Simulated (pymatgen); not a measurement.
# Ca₂As₂O₇: X-ray and neutron lines compared

Ca₂As₂O₇ in the monoclinic space group C2/m; a = 7.068 Å, b = 9.355 Å, c = 4.926 Å and β = 101.4° (computed by DFT). Both patterns were computed from this one structure by kinematic theory, for Mo Kα radiation (0.7107 Å) and neutrons of 1.1545 Å (nuclear scattering alone). The axis d doesn’t depend on the wavelength, so lines of the same planes stand at the same place.

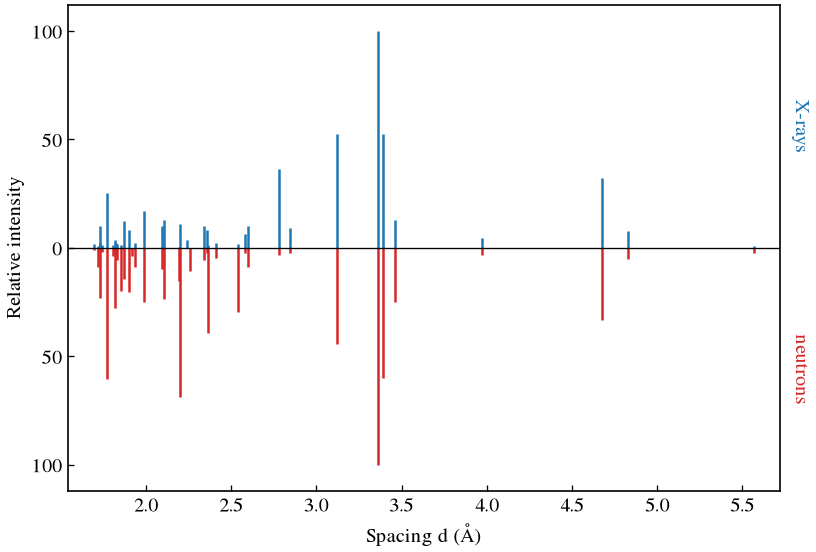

(021), at d = 3.360 Å, is the strongest line with both in the range shown. (311̄) goes from 11 % with X-rays to 69 % with neutrons. (220) goes from 36 % with X-rays to 3 % with neutrons. X-rays scatter from electrons, so As with 33 of them outweighs O with 8, and the atoms' scattering falls off towards small d. Neutrons scatter from nuclei, without such a fall-off, and with scattering lengths that have nothing to do with the number of electrons: 6.6 fm for As, 4.7 fm for Ca and 5.8 fm for O. Both patterns are scaled to their strongest line in the range shown; lines under about 0.5 % are missing. The run says nothing on whether this crystal structure is the stable one.

Measured cost of the runs behind these results (pymatgen, Ca2As2O7), all on 1 thread of Arm Neoverse V1, shared host:

| run | wall time |
| --- | --- |
| X-ray powder pattern | 1.5 s |
| neutron powder pattern | 1.5 s |
